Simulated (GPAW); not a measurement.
## Quasiparticle gap of CaO2 (I4/mmm) in GPAW

Aim: the G0W0 gap of CaO2 (I4/mmm) on LDA, step by step.

Program: GPAW 26.7.0. Level of theory: LDA and many-body steps on it, plane waves. Results are calculated unless marked as measured.

### Step 1. The structure

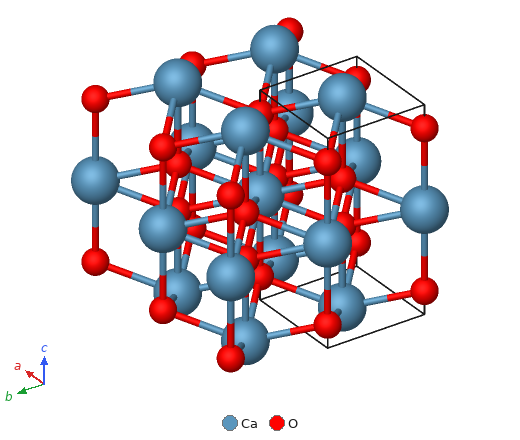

The starting structure, seen from a free direction (calcium blue, oxygen red). 2×2×1 cells are drawn. This picture shows the conventional cell, with its axes. Some periodic images of atoms are drawn too.

As a file:

```cif
data_structure
_symmetry_space_group_name_H-M 'I4/mmm'
_symmetry_Int_Tables_number 139
_cell_length_a 3.2802
_cell_length_b 3.2802
_cell_length_c 6.7151
_cell_angle_alpha 90.000
_cell_angle_beta 90.000
_cell_angle_gamma 90.000
_cell_volume 72.25
loop_
_atom_site_label
_atom_site_type_symbol
_atom_site_symmetry_multiplicity
_atom_site_Wyckoff_symbol
_atom_site_fract_x
_atom_site_fract_y
_atom_site_fract_z
_atom_site_occupancy
Ca1 Ca 2 b 0.50000 0.50000 0.00000 1
O1 O 4 e 0.50000 0.50000 0.38795 1
```

The cell and positions are those that the Materials Project relaxed with its own functionals (PBE, PBE+U or r2SCAN), kept fixed.

### Step 2. Ground state

This step: GPAW 26.7.0; DFT, LDA, plane waves, PAW.

The ground-state density comes first.

run.py

```python
import json
import numpy as np
from gpaw.mpi import world
from ase import Atoms
from gpaw import GPAW, PW, FermiDirac

atoms = Atoms(['Ca', 'O', 'O'],
    cell=[[-1.6401221511, 1.6401221511, 3.3575684600],
      [1.6401221511, -1.6401221511, 3.3575684600],
      [1.6401221511, 1.6401221511, -3.3575684600]],
    scaled_positions=[[0.5000000000, 0.5000000000, 0.0000000000],
      [0.8879509800, 0.8879509800, 0.0000000000],
      [0.1120490200, 0.1120490200, 0.0000000000]],
    pbc=(True, True, True))
calc = GPAW(mode=PW(600),
    xc='LDA',
    kpts={'size': (10, 10, 10), 'gamma': True},
    occupations=FermiDirac(0.001),
    nbands=-7,
    convergence={'density': 1e-6, 'bands': -3},
    maxiter=100,
    txt='gs.txt')
atoms.calc = calc
res = {'energy': atoms.get_potential_energy()}
kpts = calc.get_ibz_k_points()
res['kpts'] = kpts
res['eigenvalues'] = [calc.get_eigenvalues(kpt=k) for k in range(len(kpts))]
res['n_electrons'] = calc.get_number_of_electrons()
calc.write('gs.gpw')

if world.rank == 0:
    with open('result.json', 'w') as f:
        json.dump(res, f, default=lambda x: x.tolist())
```

Started as:

```console
$ mpirun -n 4 gpaw python run.py
```

Log:

```text
__  _  _
 | _ |_)|_||  |
 |__||  | ||/\| - 26.7.0

Input parameters:
  mode=PW(ecut=600.0),
  convergence={'density': 1e-06, 'bands': -3},
  kpts=MonkhorstPack(size=(10, 10, 10), gamma=True),
  maxiter=100,
  nbands=-7,
  occupations=Occupations(name='fermi-dirac', width=0.001, fixmagmom=False),
  xc=XC(name='LDA')
  [... matrices ...]
Diagonalizing LCAO Hamiltonian
Converting LCAO to pw mode

       O

       Ca

       O

Atoms  # Å, Bohr magnetons
|   | symbol |         x |        y |        z |    initial magnetic moments |
| 0 |     Ca |  0.000000 | 0.000000 | 3.357568 | ( 0.0000,  0.0000,  0.0000) |
| 1 |      O | -0.000000 | 0.000000 | 5.962712 | ( 0.0000,  0.0000,  0.0000) |
| 2 |      O | -0.000000 | 0.000000 | 0.752425 | ( 0.0000,  0.0000,  0.0000) |

Unit cell  # Å
| periodic |         x |         y |         z |  lengths |     angles |
|      yes | -1.640122 |  1.640122 |  3.357568 | 4.080841 | 132.604999 |
|      yes |  1.640122 | -1.640122 |  3.357568 | 4.080841 | 132.604999 |
|      yes |  1.640122 |  1.640122 | -3.357568 | 4.080841 |  69.275159 |

Number of symmetries: 16
Symmetry operations  # r_c * U_cc + t_c -> r_c
|    | kind |            matrix            |
|  0 |  σ   |  1, 1, 1,  0, 0,-1,  0,-1, 0 |
|  1 |  C4  |  1, 1, 1,  0, 0,-1, -1, 0, 0 |
|  2 |  E   |  1, 0, 0,  0, 1, 0,  0, 0, 1 |
|  3 |  σ   |  1, 0, 0,  0, 1, 0, -1,-1,-1 |
|  4 |  σ   |  0, 1, 0,  1, 0, 0,  0, 0, 1 |
|  5 |  C2  |  0, 1, 0,  1, 0, 0, -1,-1,-1 |
|  6 |  C2  |  0, 0, 1, -1,-1,-1,  1, 0, 0 |
|  7 |  S4  |  0, 0, 1, -1,-1,-1,  0, 1, 0 |
|  8 |  C4  |  0, 0,-1,  1, 1, 1,  0,-1, 0 |
|  9 |  σ   |  0, 0,-1,  1, 1, 1, -1, 0, 0 |
| 10 |  σ   |  0,-1, 0, -1, 0, 0,  1, 1, 1 |
| 11 |  C2  |  0,-1, 0, -1, 0, 0,  0, 0,-1 |
| 12 |  C2  | -1, 0, 0,  0,-1, 0,  1, 1, 1 |
| 13 |  i   | -1, 0, 0,  0,-1, 0,  0, 0,-1 |
| 14 |  S4  | -1,-1,-1,  0, 0, 1,  1, 0, 0 |
| 15 |  C2  | -1,-1,-1,  0, 0, 1,  0, 1, 0 |

BZ-sampling:
  Number of BZ points: 1000
  Number of IBZ points: 102

  Monkhorst-Pack size: [10, 10, 10]
  Monkhorst-Pack shift: [0.05, 0.05, 0.05]

K-points  # in reciprocal-cell coordinates
|     |                                coordinates |     weight |
|   0 | (  0.00000000,   0.00000000,   0.00000000) | 0.00100000 |
|   1 | (  0.10000000,  -0.10000000,   0.00000000) | 0.00400000 |
|   2 | (  0.10000000,  -0.10000000,   0.10000000) | 0.00400000 |
|   3 | (  0.10000000,   0.00000000,   0.00000000) | 0.00800000 |
|   4 | (  0.10000000,   0.10000000,  -0.10000000) | 0.00200000 |
|   5 | (  0.20000000,  -0.20000000,   0.00000000) | 0.00400000 |
|   6 | (  0.20000000,  -0.20000000,   0.10000000) | 0.00800000 |
|   7 | (  0.20000000,  -0.20000000,   0.20000000) | 0.00400000 |
|   8 | (  0.20000000,  -0.10000000,   0.00000000) | 0.01600000 |
|   9 | (  0.20000000,  -0.10000000,   0.10000000) | 0.00800000 |
| ... |                                            |            |
| 101 | (  0.50000000,   0.50000000,   0.50000000) | 0.00100000 |

Plane wave coefficients: 1234
Cutoff: 600.0 eV

Spin-components: 1 (collinear spins)
Bands:           18
Projectors:      15
Spin-degeneracy: 2
Datatype:        complex128

  Storage: CPU
  Wave functions: 35_280_576 bytes (8_820_144 per core)
  Projectors: 43_120_704 bytes (10_780_176 per core)
  [... matrices ...]
Parallelization:
  kpt:    4
  domain: 1
  band:   1

Density:
  Valence electrons: 22.0
  Components: 1
  Grid points: [24 24 24]
  Charge: 0.0  # |e|

Potential:
  Grid points: [24 24 24]

species:
  Ca:
    name:    Calcium
    Z:       20.0
    valence: 10
    core:    10
    charge:  0.0  # [|e|]
    compensation charges:
      type: gauss
      rc: 0.37  # [Å]
      lmax: 2
    cutoffs:
      filter: 2.10  # [Å]
      core: 1.17  # [Å]
    projectors
    | kind |    occ | energy [eV] | rcut [Å] |
    |   3s |  2.000 |     -46.826 |    1.175 |
    |   4s |  2.000 |      -3.864 |    1.175 |
    |   3p |  6.000 |     -27.986 |    1.154 |
    |    p |        |      -0.774 |    1.154 |
    |    d |        |       0.000 |    0.937 |

    Using partial waves for Ca as LCAO basis

  O:
    name:    Oxygen
    Z:       8.0
    valence: 6
    core:    2
    charge:  0.0  # [|e|]
    compensation charges:
      type: gauss
      rc: 0.21  # [Å]
      lmax: 2
    cutoffs:
      filter: 1.17  # [Å]
      core: 0.83  # [Å]
    projectors
    | kind |    occ | energy [eV] | rcut [Å] |
    |   2s |  2.000 |     -23.752 |    0.688 |
    |   2p |  4.000 |      -9.195 |    0.598 |
    |    s |        |       3.459 |    0.688 |
    |    p |        |      18.016 |    0.598 |
    |    d |        |       0.000 |    0.619 |

    Using partial waves for O as LCAO basis

Reference energy: -22522.228991  # eV

eigensolver:
  PPCG
  Converge bands: -3
  niter=2

density mixing:
  MSR1-Mixer
  Pratt-step length: 0.05
  Maximum mixing coefficient: 0.75
  Old densities: 10
  SVD Regularization: 0.005
  Good broyden scale: 1.0
  Trust region scale: 1.0
  Backstep threshold: 4.0
  History deletion threshold: 6.0
  Fourier metric: weight=20.0, sigma=0.015

occupation numbers:
  Fermi-Dirac:
    width: 0.0010  # eV

poisson solver:
  ecut: 4800.0  # eV

xc functional:
  name: None

Initialization done in: 1.603 s

convergence criteria:
- Maximum integral of absolute [dens]ity change: 1e-06 electrons / valence electron
- Maximum [total energy] change in last 3 cyles: 0.0005 eV / valence electron
- Maximum integral of absolute [eigenst]ate change: 4e-08 eV^2 / valence electron
maximum number of iterations: 100

SCF iterations
|iter     |     time |      energy | eigst |  dens |
|iter:   1|  |  -20.901179 | +2.34 |       |
|iter:   2|  |  -20.750705 | +0.67 | -1.03 |
|iter:   3|  |  -20.055924 | -0.50 | -1.07 |
|iter:   4|  |  -20.013076 | -1.74 | -1.60 |
|iter:   5|  |  -20.010430 | -2.15 | -2.15 |
|iter:   6|  |  -20.010419c| -3.22 | -2.98 |
|iter:   7|  |  -20.010420c| -3.48 | -3.76 |
|iter:   8|  |  -20.010420c| -5.15 | -4.39 |
|iter:   9|  |  -20.010420c| -6.59 | -4.97 |
|iter:  10|  |  -20.010420c| -7.63c| -6.34c|

Converged in 10 steps
SCF loop duration: 12.842 s (1.284 s/step)
Energy contributions relative to reference atoms: (reference = -22522.228991)
  [... matrices ...]
Energy contributions:
  Kinetic:          15.193608
  Coulomb:         -12.577192
  Zero:             -0.364546
  External:          0.000000
  Xc:              -22.262289
  Entropy:          -0.000000
  Spinorbit:         0.000000
  ----------------------------
  Free energy:     -20.010420
  Extrapolated:    -20.010420

dipole moment: (-14.643471, -14.643471, 29.977316)  # |e|*Ang

Fermi level: 5.723
Eigenvalues  # (at kpt = [0.000, 0.000, 0.000])
| band index |      eig [eV] | occ [0-2] |
|          0 |       -33.516 |     2.000 |
|        ... |               |           |
|          3 |       -14.664 |     2.000 |
|          4 |       -14.664 |     2.000 |
|          5 |        -8.951 |     2.000 |
|          6 |        -1.782 |     2.000 |
|          7 |         1.605 |     2.000 |
|          8 |         1.605 |     2.000 |
|          9 |         3.869 |     2.000 |
|         10 |         3.869 |     2.000 |
|         11 |         8.555 |     0.000 |
|         12 |         9.425 |     0.000 |
|         13 |        10.506 |     0.000 |
|         14 |        11.784 |     0.000 |
|         15 |        11.895 |     0.000 |
|         16 |        12.911 |     0.000 |
|         17 |        12.911 |     0.000 |

Gap: 2.747 eV
Transition (v -> c):
  (s=0, k=37, n=10, [0.40, -0.40, 0.40]) -> (s=0, k=30, n=11, [0.30, 0.30, -0.30])
Direct/indirect transitions are different
Direct gap: 2.903 eV
Transition at: (s=0, k=66, n=10, [0.40, 0.40, -0.40])
# Writing to gs.gpw (mode='')
  [... matrices ...]
```

The job ended after 16 s (4 MPI ranks of Arm Neoverse V1, shared host; peak memory 0.67 GiB).

Numbers from this step:

```yaml
total_energy: -20.01 eV
gap: 2.747 eV
k_of_the_valence_top: 0.4, -0.4, 0.4
k_of_the_conduction_bottom: 0.3, 0.3, -0.3
least_direct_gap: 2.903 eV
```

The gap is indirect, with the least direct gap 0.16 eV higher.

### Step 3. Bands along the symmetry lines

Levels along a band path, at the cheap level, show where the edges lie and whether the meshes to come will hold them.

run.py

```python
import json
import numpy as np
from gpaw.mpi import world
from gpaw import GPAW

path = [[0.000000, 0.000000, 0.000000],
    [0.000000, 0.000000, 0.062500],
    [0.000000, 0.000000, 0.125000],
    [0.000000, 0.000000, 0.187500],
    [0.000000, 0.000000, 0.250000],
    [0.000000, 0.000000, 0.312500],
    [0.000000, 0.000000, 0.375000],
    [0.000000, 0.000000, 0.437500],
    [0.000000, 0.000000, 0.500000],
    [0.031250, 0.031250, 0.468750],
    [0.062500, 0.062500, 0.437500],
    [0.093750, 0.093750, 0.406250],
    [0.125000, 0.125000, 0.375000],
    [0.156250, 0.156250, 0.343750],
    [0.187500, 0.187500, 0.312500],
    [0.218750, 0.218750, 0.281250],
    [0.250000, 0.250000, 0.250000],
    [0.218750, 0.281250, 0.218750],
    [0.187500, 0.312500, 0.187500],
    [0.156250, 0.343750, 0.156250],
    [0.125000, 0.375000, 0.125000],
    [0.093750, 0.406250, 0.093750],
    [0.062500, 0.437500, 0.062500],
    [0.031250, 0.468750, 0.031250],
    [0.000000, 0.500000, 0.000000],
    [0.000000, 0.437500, 0.000000],
    [0.000000, 0.375000, 0.000000],
    [0.000000, 0.312500, 0.000000],
    [0.000000, 0.250000, 0.000000],
    [0.000000, 0.187500, 0.000000],
    [0.000000, 0.125000, 0.000000],
    [0.000000, 0.062500, 0.000000],
    [0.000000, 0.000000, 0.000000],
    [0.062500, 0.062500, -0.062500],
    [0.125000, 0.125000, -0.125000],
    [0.187500, 0.187500, -0.187500],
    [0.250000, 0.250000, -0.250000],
    [0.312500, 0.312500, -0.312500],
    [0.375000, 0.375000, -0.375000],
    [0.437500, 0.437500, -0.437500],
    [0.500000, 0.500000, -0.500000],
    [0.476207, 0.523793, -0.476207],
    [0.452414, 0.547586, -0.452414],
    [0.428620, 0.571380, -0.428620],
    [0.404827, 0.595173, -0.404827],
    [0.381034, 0.618966, -0.381034],
    [0.357241, 0.642759, -0.357241],
    [0.333448, 0.666552, -0.333448],
    [0.309654, 0.690346, -0.309654],
    [-0.309654, 0.309654, 0.309654],
    [-0.270948, 0.270948, 0.270948],
    [-0.232241, 0.232241, 0.232241],
    [-0.193534, 0.193534, 0.193534],
    [-0.154827, 0.154827, 0.154827],
    [-0.116120, 0.116120, 0.116120],
    [-0.077414, 0.077414, 0.077414],
    [-0.038707, 0.038707, 0.038707],
    [0.000000, 0.000000, 0.000000],
    [0.000000, 0.000000, 0.500000],
    [-0.014914, 0.014914, 0.500000],
    [-0.029827, 0.029827, 0.500000],
    [-0.044741, 0.044741, 0.500000],
    [-0.059654, 0.059654, 0.500000],
    [-0.074568, 0.074568, 0.500000],
    [-0.089482, 0.089482, 0.500000],
    [-0.104395, 0.104395, 0.500000],
    [-0.119309, 0.119309, 0.500000],
    [0.500000, 0.500000, -0.119309],
    [0.500000, 0.500000, -0.166895],
    [0.500000, 0.500000, -0.214482],
    [0.500000, 0.500000, -0.262068],
    [0.500000, 0.500000, -0.309654],
    [0.500000, 0.500000, -0.357241],
    [0.500000, 0.500000, -0.404827],
    [0.500000, 0.500000, -0.452414],
    [0.500000, 0.500000, -0.500000]]
calc = GPAW('gs.gpw').fixed_density(kpts=path,
    symmetry='off',
    nbands=21,
    convergence={'bands': 17},
    txt='bands.txt')
res = {}
kpts = calc.get_ibz_k_points()
res['kpts'] = kpts
res['eigenvalues'] = [calc.get_eigenvalues(kpt=k) for k in range(len(kpts))]
res['n_electrons'] = calc.get_number_of_electrons()

if world.rank == 0:
    with open('result.json', 'w') as f:
        json.dump(res, f, default=lambda x: x.tolist())
```

Started as:

```console
$ mpirun -n 4 gpaw python run.py
```

Log:

```text
Diagonalizing LCAO Hamiltonian
Converting LCAO to pw mode
convergence criteria:
- Maximum integral of absolute [eigenst]ate change: 4e-08 eV^2 / valence electron
maximum number of iterations: 100

SCF iterations
|iter     |     time |      energy | eigst |  dens |
|iter:   1|  |             | +2.59 |       |
|iter:   2|  |             | +1.05 |       |
|iter:   3|  |             | -0.33 |       |
|iter:   4|  |             | -1.78 |       |
|iter:   5|  |             | -3.68 |       |
|iter:   6|  |             | -5.13 |       |
|iter:   7|  |             | -6.84 |       |
|iter:   8|  |             | -8.02c|       |
SCF steps: 8
  __  _  _
 | _ |_)|_||  |
 |__||  | ||/\| - 26.7.0

Input parameters:
  mode=PW(ecut=600.0),
  convergence={'bands': 17},
  gpts=array([24, 24, 24]),
  kpts=KPoints(kpts=array([[ 0.      ,  0.      ,  0.      ],
         [ 0.      ,  0.      ,  0.0625  ],
         [ 0.      ,  0.      ,  0.125   ],
         [ 0.      ,  0.      ,  0.1875  ],
[...]
[ 0.476207,  0.523793, -0.476207],
         [ 0.452414,  0.547586, -0.452414],
[...]
[ 0.404827,  0.595173, -0.404827],
         [ 0.381034,  0.618966, -0.381034],
         [ 0.357241,  0.642759, -0.357241],
         [ 0.333448,  0.666552, -0.333448],
         [ 0.309654,  0.690346, -0.309654],
         [-0.309654,  0.309654,  0.309654],
         [-0.270948,  0.270948,  0.270948],
         [-0.232241,  0.232241,  0.232241],
         [-0.193534,  0.193534,  0.193534],
         [-0.154827,  0.154827,  0.154827],
         [-0.11612 ,  0.11612 ,  0.11612 ],
         [-0.077414,  0.077414,  0.077414],
         [-0.038707,  0.038707,  0.038707],
         [ 0.      ,  0.      ,  0.      ],
         [ 0.      ,  0.      ,  0.5     ],
         [-0.014914,  0.014914,  0.5     ],
         [-0.029827,  0.029827,  0.5     ],
         [-0.044741,  0.044741,  0.5     ],
[...]
[-0.104395,  0.104395,  0.5     ],
         [-0.119309,  0.119309,  0.5     ],
         [ 0.5     ,  0.5     , -0.119309],
         [ 0.5     ,  0.5     , -0.166895],
         [ 0.5     ,  0.5     , -0.214482],
[...]
[ 0.5     ,  0.5     , -0.404827],
         [ 0.5     ,  0.5     , -0.452414],
         [ 0.5     ,  0.5     , -0.5     ]])),
  maxiter=100,
  nbands=21,
  occupations=Occupations(name='fermi-dirac', width=0.001, fixmagmom=False),
  parallel={},
  symmetry=Symmetry(point_group=False, time_reversal=False),
  xc=XC(name='LDA')
```

Wall time 12 s (4 MPI ranks); peak memory 0.71 GiB.

Numbers from this step:

```
gap                        : 2.730 eV
k of the valence top       : 0.4048, 0.5952, -0.4048
k of the conduction bottom : 0.3125, 0.3125, -0.3125
least direct gap           : 2.912 eV
```

The gap is 2.730 eV, −0.017 eV from the run before at this level.

The electronic bands at the labelled points (eV, zero at the top of the highest filled band):

| point | band 8 | band 9 | band 10 | band 11 | band 12 | band 13 | band 14 | band 15 |
| --- | --- | --- | --- | --- | --- | --- | --- | --- |
| Γ | -3.43 | -3.43 | -1.17 | -1.17 | 3.52 | 4.39 | 5.47 | 6.75 |
| X | -4.76 | -3.89 | -2.74 | -0.70 | 3.92 | 7.03 | 7.31 | 7.53 |
| P | -4.47 | -4.47 | -1.60 | -1.60 | 3.17 | 7.03 | 7.47 | 7.47 |
| N | -5.43 | -4.44 | -0.94 | -0.24 | 2.97 | 5.61 | 6.35 | 6.82 |
| Γ | -3.43 | -3.43 | -1.17 | -1.17 | 3.52 | 4.39 | 5.47 | 6.75 |
| M | -3.90 | -3.90 | -0.02 | -0.02 | 2.91 | 2.92 | 6.06 | 7.02 |
| S | -4.82 | -4.41 | -0.91 | -0.08 | 3.71 | 5.70 | 5.86 | 6.69 |
| jump to S0 | -4.82 | -4.41 | -0.91 | -0.08 | 3.71 | 5.70 | 5.86 | 6.69 |
| Γ | -3.43 | -3.43 | -1.17 | -1.17 | 3.52 | 4.39 | 5.47 | 6.75 |
| jump to X | -4.76 | -3.89 | -2.74 | -0.70 | 3.92 | 7.03 | 7.31 | 7.53 |
| R | -4.69 | -4.25 | -2.26 | -0.61 | 3.83 | 7.08 | 7.17 | 7.33 |
| jump to G | -4.69 | -4.25 | -2.26 | -0.61 | 3.83 | 7.08 | 7.17 | 7.33 |
| M | -3.90 | -3.90 | -0.02 | -0.02 | 2.91 | 2.92 | 6.06 | 7.02 |

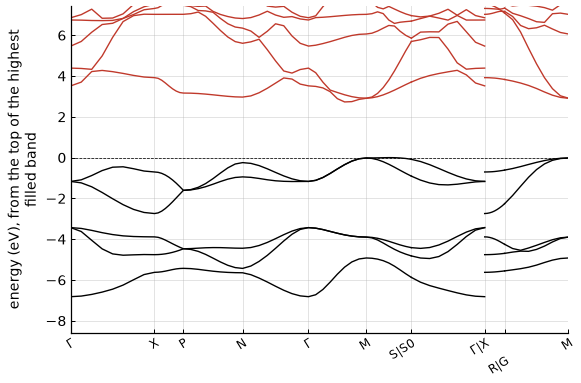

Electronic bands along the path; lines of filled and empty bands in two colours.

### Step 4. Empty states on the mesh, 4×4×4 mesh, 131 bands

The sums over transitions need many empty states on a uniform mesh; this step solves for them.

run.py

```python
import json
import numpy as np
from gpaw.mpi import world
from gpaw import GPAW

calc = GPAW('gs.gpw').fixed_density(kpts={'size': (4, 4, 4), 'gamma': True},
    parallel={'domain': 1, 'band': 1},
    txt='nscf.txt')
calc.diagonalize_full_hamiltonian(nbands=131)
calc.write('full.gpw', mode='all')
res = {}
kpts = calc.get_ibz_k_points()
res['kpts'] = kpts
res['eigenvalues'] = [calc.get_eigenvalues(kpt=k) for k in range(len(kpts))]
res['n_electrons'] = calc.get_number_of_electrons()

if world.rank == 0:
    with open('result.json', 'w') as f:
        json.dump(res, f, default=lambda x: x.tolist())
```

Started as:

```console
$ mpirun -n 4 gpaw python run.py
```

Log:

```text
Diagonalizing LCAO Hamiltonian
Converting LCAO to pw mode
convergence criteria:
- Maximum integral of absolute [eigenst]ate change: 4e-08 eV^2 / valence electron
maximum number of iterations: 100

SCF iterations
|iter     |     time |      energy | eigst |  dens |
|iter:   1|  |             | +2.21 |       |
|iter:   2|  |             | +0.80 |       |
|iter:   3|  |             | -0.55 |       |
[...]
|iter:   8|  |             | -5.73 |       |
|iter:   9|  |             | -6.71 |       |
|iter:  10|  |             | -7.47c|       |
SCF steps: 10
  __  _  _
 | _ |_)|_||  |
 |__||  | ||/\| - 26.7.0

Input parameters:
  mode=PW(ecut=600.0),
  convergence={'density': 1e-06, 'bands': -3},
  gpts=array([24, 24, 24]),
  kpts=MonkhorstPack(size=(4, 4, 4), gamma=True),
  maxiter=100,
  nbands=18,
  occupations=Occupations(name='fermi-dirac', width=0.001, fixmagmom=False),
  parallel={'domain': 1, 'band': 1},
  xc=XC(name='LDA')
Matrix size: 1209x1209
# Writing to full.gpw (mode='all')
  [... matrices ...]

timing:  # [seconds]
  Total: 10.148  # ━━━━━━━━━━━━━━━━━━━━━━━━━━━━━━━━━━━━━━━━━━━━━━━━━━━━━━━━━━
```

Run time: 15 s. Hardware: 4 MPI ranks; peak memory 1.1 GiB.

Numbers from this step:

```
gap                                                           : 2.908 eV
k of the valence top                                          : 0.5, 0.5, 0.5
k of the conduction bottom                                    : 0.25, 0.25, -0.25
least direct gap                                              : 2.927 eV
k points computed                                             : 13
lowest point of the top converged band, above the valence top : 116.2992 eV
```

On this mesh the gap is 2.908 eV. The earlier step found 2.747 eV, so this mesh misses an edge.

[end of part 1 of 2]

[Paths, hosts, dates, memory and timing lines, banners, echoed tables and standing remarks are left out of the program output.]

[Logs are printed without paths, hosts, clocks, repeated set-up lines and the standing remarks that a program may print on its own settings, such as how far it seeks lower states.]

[Runs of the session that timed out or met a known fault of the program may be left out.]

[Hosts, paths, dates, database ids (printed as entryN), source tags and the programs' standing remarks are cut or masked in the printed files.]
